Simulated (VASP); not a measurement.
# Lattice of PbAu2 across functionals and dispersion corrections, part 3 of 3

Aim: relax PbAu2 at several levels and hold each cell against experiment. The start is a cell from a database of measured crystal structures.

VASP 6.6.1, plane waves and PAW; the level of theory is named at each step.

So far. Step 4 (Relaxation with r2SCAN): It ends at 21.71 Å³/atom, +4.6 % from the start, with -0.03 GPa left. The conventional cell has a = 8.047 Å. Step 5 (Relaxation with r2SCAN + rVV10): It ends at 21.38 Å³/atom, +3.0 % from the start, with -0.01 GPa left. The conventional cell has a = 8.006 Å. Against plain r2SCAN, the dispersion term moves a by -0.5 %.

The database entry behind the starting cell is an old determination (1934), so it need not match the best structure at ambient conditions.

### Step 6. Relaxation with rev-vdW-DF2

This step: rev-vdW-DF2; plane waves and PAW (Pb_d, Au) (VASP 6.6.1).

rev-vdW-DF2 revises the exchange of vdW-DF2 for solids.

File INCAR:

```
SYSTEM = PbAu2
PREC = Accurate
ENCUT = 520
EDIFF = 1E-06
NELM = 100
ISMEAR = -1
SIGMA = 0.05
LREAL = .FALSE.
ALGO = Normal
GGA = MK
AGGAC = 0
LUSE_VDW = .TRUE.
PARAM1 = 0.1234
PARAM2 = 0.711357
ZAB_VDW = -1.8867
LASPH = .TRUE.
NBANDS = 44
LORBIT = 11
LWAVE = .FALSE.
LCHARG = .FALSE.
KPAR = 4
IBRION = 2
NSW = 60
ISIF = 3
EDIFFG = -0.01
```

File POSCAR:

```
PbAu2
1.0
    0.0000000000      3.9635000000      3.9635000000
    3.9635000000      0.0000000000      3.9635000000
    3.9635000000      3.9635000000      0.0000000000
Pb Au
2 4
Direct
    0.0000000000      0.0000000000      0.0000000000
    0.2500000000      0.2500000000      0.2500000000
    0.6250000000      0.6250000000      0.6250000000
    0.1250000000      0.6250000000      0.6250000000
    0.6250000000      0.6250000000      0.1250000000
    0.6250000000      0.1250000000      0.6250000000
```

File KPOINTS:

```
Automatic mesh
0
Gamma
4 4 4
0 0 0
```

Potentials, in the order of the species: Pb_d and Au (PBE family, release 64).

Command:

```console
$ mpirun -np 4 vasp_std
```

Log:

```text
[banner, memory and clock lines left out]
running    4 mpi-ranks, on    1 nodes
[...]
[... a notice as in an earlier step ...]

 [... a notice as in an earlier step ...]

 LDA part: xc-table for (Slater+PW92), standard interpolation
 POSCAR, INCAR and KPOINTS ok, starting setup
[...]
entering main loop
       N       E                     dE             d eps       ncg     rms          rms(c)
DAV:   1     0.798039447912E+03    0.79804E+03   -0.34224E+04   704   0.185E+03
DAV:   2     0.773296527259E+02   -0.72071E+03   -0.69456E+03   744   0.492E+02
DAV:   3    -0.329901241712E+01   -0.80629E+02   -0.76816E+02   760   0.177E+02
DAV:   4    -0.711064505774E+01   -0.38116E+01   -0.37639E+01   852   0.366E+01
[...]
DAV:  10    -0.581616775850E+01    0.74263E-04   -0.87988E-04   920   0.213E-01    0.239E-02
DAV:  11    -0.581617528803E+01   -0.75295E-05   -0.29969E-05   876   0.432E-02    0.423E-03
DAV:  12    -0.581617550083E+01   -0.21280E-06   -0.15701E-06   488   0.803E-03
[...]
2 F= -.58268108E+01 E0= -.58148393E+01  d E =-.106353E-01
 trial-energy change:   -0.010635  1 .order   -0.026316   -0.298616    0.245985
 step:   0.5051(harm=  0.5483)  dis= 0.00000  next Energy=    -5.889576 (dE=-0.734E-01)
[...]
N       E                     dE             d eps       ncg     rms          rms(c)
DAV:   1    -0.745476323672E+01   -0.16280E+01   -0.34627E+01   764   0.509E+01    0.731E+00
DAV:   2    -0.598010075652E+01    0.14747E+01   -0.45896E+00   760   0.167E+01    0.252E+00
DAV:   3    -0.589623321730E+01    0.83868E-01   -0.29860E-01   840   0.454E+00    0.139E+00
DAV:   4    -0.588816165452E+01    0.80716E-02   -0.72106E-02   972   0.216E+00    0.374E-01
DAV:   5    -0.588882882167E+01   -0.66717E-03   -0.75593E-03   920   0.735E-01    0.219E-01
DAV:   6    -0.588851311909E+01    0.31570E-03   -0.18527E-03   872   0.292E-01    0.201E-02
DAV:   7    -0.588850447598E+01    0.86431E-05   -0.96885E-05   780   0.552E-02    0.151E-02
DAV:   8    -0.588851002667E+01   -0.55507E-05   -0.50787E-06   728   0.122E-02    0.305E-03
DAV:   9    -0.588851033612E+01   -0.30945E-06   -0.33303E-07   372   0.489E-03
   3 F= -.58885103E+01 E0= -.58801359E+01  d E =-.723348E-01
[...]
reached required accuracy - stopping structural energy minimisation
```

Wall time 3.2 min (4 MPI ranks of Intel Xeon 6975P-C (Granite Rapids), shared host); peak memory 2.6 GiB.

From OUTCAR (step 6):

```text
  Total       -0.0220699     -0.0220699     -0.0220699      0.0000000      0.0000000      0.0000000
  in kB       -0.2721183     -0.2721183     -0.2721183      0.0000000      0.0000000      0.0000000
  external PRESSURE =      -0.2721183 kB  Pullay stress =       0.0000000 kB

 POSITION                                       TOTAL-FORCE (eV/Angst)
 -----------------------------------------------------------------------------------
      0.00000      0.00000      0.00000        -0.000000     -0.000000      0.000000
      2.01007      2.01007      2.01007         0.000000      0.000000     -0.000000
      5.02518      5.02518      5.02518         0.000000      0.000000     -0.000000
      5.02518      3.01511      3.01511         0.000000      0.000000     -0.000000
      3.01511      3.01511      5.02518         0.000000      0.000000     -0.000000
      3.01511      5.02518      3.01511         0.000000      0.000000     -0.000000
 -----------------------------------------------------------------------------------
    total drift:                                0.000000      0.000000      0.000000

  FREE ENERGIE OF THE ION-ELECTRON SYSTEM (eV)
  ---------------------------------------------------
  free  energy   TOTEN  =        -5.8885103361 eV

  energy  without entropy=       -5.8717614502  energy(sigma->0) =       -5.88013589

[... 2 parts as in an earlier step ...]

[... 2 further parts left out ...]
[key lines of the parts left out:]
E-fermi :   7.8804
```

It ends at 21.66 Å³/atom, +4.3 % from the start, with -0.03 GPa left. The conventional cell has a = 8.040 Å.

### Step 7. Relaxation with vdW-DF-cx

This step: vdW-DF-cx; plane waves and PAW (Pb_d, Au) (VASP 6.6.1).

vdW-DF-cx takes its exchange from the same plasmon model as its correlation.

INCAR: that of step 6 with these lines changed.

```diff
@@ -9,8 +9,5 @@
 ALGO = Normal
-GGA = MK
+GGA = CX
 AGGAC = 0
 LUSE_VDW = .TRUE.
-PARAM1 = 0.1234
-PARAM2 = 0.711357
-ZAB_VDW = -1.8867
 LASPH = .TRUE.
```

POSCAR is that of step 6.

KPOINTS is that of step 6.

Command:

```console
$ mpirun -np 4 vasp_std
```

Log:

```text
[... set-up lines as in an earlier step ...]
 entering main loop
       N       E                     dE             d eps       ncg     rms          rms(c)
DAV:   1     0.798196019444E+03    0.79820E+03   -0.34199E+04   704   0.185E+03
DAV:   2     0.780322115778E+02   -0.72016E+03   -0.69407E+03   744   0.492E+02
DAV:   3    -0.251215624095E+01   -0.80544E+02   -0.76720E+02   760   0.177E+02
DAV:   4    -0.633964767812E+01   -0.38275E+01   -0.37783E+01   852   0.365E+01
[...]
DAV:  10    -0.495440891937E+01    0.99442E-04   -0.10205E-03   932   0.237E-01    0.252E-02
DAV:  11    -0.495441764044E+01   -0.87211E-05   -0.33478E-05   900   0.432E-02    0.448E-03
DAV:  12    -0.495441781687E+01   -0.17643E-06   -0.16494E-06   500   0.815E-03
   1 F= -.49544178E+01 E0= -.49490738E+01  d E =-.495442E+01
[...]
N       E                     dE             d eps       ncg     rms          rms(c)
DAV:   1    -0.608786293056E+01   -0.11334E+01   -0.26949E+01   764   0.481E+01    0.651E+00
[...]
DAV:   8    -0.495350211247E+01    0.36243E-06   -0.33490E-06   620   0.155E-02
   2 F= -.49535021E+01 E0= -.49460101E+01  d E =0.915704E-03
 trial-energy change:    0.000916  1 .order   -0.000448   -0.054202    0.053307
 step:   0.4852(harm=  0.5042)  dis= 0.00000  next Energy=    -4.967410 (dE=-0.130E-01)
[...]
N       E                     dE             d eps       ncg     rms          rms(c)
DAV:   1    -0.527362071885E+01   -0.32012E+00   -0.69689E+00   764   0.234E+01    0.324E+00
DAV:   2    -0.498649067688E+01    0.28713E+00   -0.84598E-01   768   0.728E+00    0.120E+00
DAV:   3    -0.496897066790E+01    0.17520E-01   -0.61090E-02   840   0.207E+00    0.708E-01
DAV:   4    -0.496734289278E+01    0.16278E-02   -0.14297E-02   980   0.998E-01    0.161E-01
DAV:   5    -0.496745613258E+01   -0.11324E-03   -0.18709E-03   940   0.361E-01    0.113E-01
DAV:   6    -0.496737429137E+01    0.81841E-04   -0.45503E-04   860   0.137E-01    0.787E-03
DAV:   7    -0.496737421374E+01    0.77631E-07   -0.21625E-05   788   0.271E-02    0.614E-03
DAV:   8    -0.496737513855E+01   -0.92480E-06   -0.83163E-07   464   0.643E-03
   3 F= -.49673751E+01 E0= -.49611431E+01  d E =-.129573E-01
[...]
reached required accuracy - stopping structural energy minimisation
```

It took 2.8 min on 4 MPI ranks; peak memory 2.6 GiB; 11 min of CPU time.

Parts of OUTCAR (step 7):

```text
  Total       -0.0051159     -0.0051159     -0.0051159      0.0000000     -0.0000000      0.0000000
  in kB       -0.0646796     -0.0646796     -0.0646796      0.0000000     -0.0000000      0.0000000
  external PRESSURE =      -0.0646796 kB  Pullay stress =       0.0000000 kB

 POSITION                                       TOTAL-FORCE (eV/Angst)
 -----------------------------------------------------------------------------------
      0.00000      0.00000      0.00000         0.000000      0.000000     -0.000000
      1.99334      1.99334      1.99334        -0.000000     -0.000000      0.000000
      4.98335      4.98335      4.98335        -0.000000     -0.000000      0.000000
      4.98335      2.99001      2.99001        -0.000000     -0.000000      0.000000
      2.99001      2.99001      4.98335        -0.000000     -0.000000      0.000000
      2.99001      4.98335      2.99001        -0.000000     -0.000000      0.000000
 -----------------------------------------------------------------------------------
    total drift:                                0.000000      0.000000      0.000000

  FREE ENERGIE OF THE ION-ELECTRON SYSTEM (eV)
  ---------------------------------------------------
  free  energy   TOTEN  =        -4.9673751385 eV

  energy  without entropy=       -4.9549109911  energy(sigma->0) =       -4.96114306

[... 2 parts as in an earlier step ...]

[... 2 further parts left out ...]
[key lines of the parts left out:]
E-fermi :   8.2131
```

It ends at 21.12 Å³/atom, +1.8 % from the start, with -0.01 GPa left. The conventional cell has a = 7.973 Å.

### Step 8. The cells as a table

This step: relaxed cells at several levels; plane waves and PAW (VASP 6.6.1).

Derived from the runs above.

Lengths are those of the conventional cell; cost is the wall time of each run, as given at its step, times its ranks, without the set-up around it. Results by level, by row:

```
         level  volume (Å³/atom)  change from the start (%)  a (Å)  cost (core minutes)
           LDA             20.47                       -1.4   7.89                 1.01
        PBEsol             20.94                        0.9   7.95                 1.29
        r2SCAN             21.71                        4.6  8.047                 4.73
r2SCAN + rVV10             21.38                          3  8.006                 16.1
   rev-vdW-DF2             21.66                        4.3   8.04                 12.7
     vdW-DF-cx             21.12                        1.8  7.973                 11.1
```

### Step 9. Results

| Property | Result |
| --- | --- |
| volume, LDA | 20.47 Å³/atom |
| volume, PBEsol | 20.94 Å³/atom |
| volume, r2SCAN | 21.71 Å³/atom |
| volume, r2SCAN + rVV10 | 21.38 Å³/atom |
| volume, rev-vdW-DF2 | 21.66 Å³/atom |
| volume, vdW-DF-cx | 21.12 Å³/atom |

What this shows: For PbAu2 the levels give volumes between 20.47 Å³/atom (LDA) and 21.71 Å³/atom (r2SCAN), a spread of 6.1 %, while the cost of the finished runs spans a factor of 16. Within 1 % of experiment on every length: LDA, PBEsol and vdW-DF-cx. The nearest, LDA, is among the cheap ones. Thermal and zero-point expansion, often some tenths of a per cent in length, bear on this order: with the measured lengths lowered by an assumed 0.4 % the nearest is still LDA. The costs hold the number of ionic steps as well as the price of the functional. Adding rVV10 to r2SCAN changes the volume by -1.5 % (a by -0.5 %). Within 0.02 Å all end in space group Fd-3m; the runs can't lower the symmetry of the start. Spin-orbit coupling is left out. Each is a single relaxation on the plane waves of the start cell, so larger changes of volume carry a basis-set error that was not tested here.

Computed beside measured:

| quantity | measured | LDA | PBEsol | r2SCAN | r2SCAN + rVV10 | rev-vdW-DF2 | vdW-DF-cx |
| --- | --- | --- | --- | --- | --- | --- | --- |
| lattice constant a (Å) | 7.9141 | 7.890 (-0.3 %) | 7.950 (+0.5 %) | 8.047 (+1.7 %) | 8.006 (+1.2 %) | 8.040 (+1.6 %) | 7.973 (+0.7 %) |

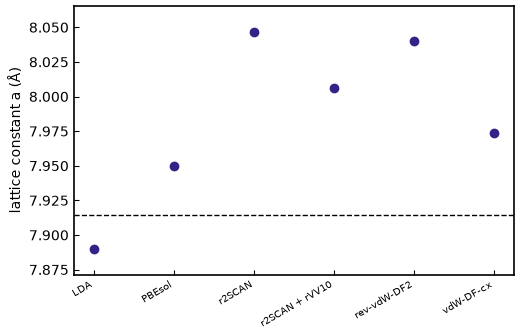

The lattice constant a by level; the dashed line is the measured value.

Measured values from arxiv:2205.07094 (2022).

Verdict: For the lattice constant a, of the levels listed nearest comes LDA (-0.3 %, good agreement) and farthest r2SCAN (+1.7 %, a clear miss). The grades are ours: good and fair within 0.7 and 1.5 % for the lattice constant a. Zero-point motion and thermal expansion (measured at up to 300 K) are not in the computed lattice constants.

[Lines on the potential files, build, host, timing and source positions are cut from VASP's logs without a mark.]

[Logs are printed without paths, hosts, clocks, repeated set-up lines and the standing remarks that a program may print on its own settings, such as how far it seeks lower states.]

[Hosts, paths, dates, database ids (printed as entryN), source tags and the programs' standing remarks are cut or masked in the printed files.]

[A measured line is paired with the nearest computed mode of its activity, which favours agreement.]

[In band tables of VASP the shares of atoms and orbitals are scaled to a sum of 1 inside the atoms' spheres.]
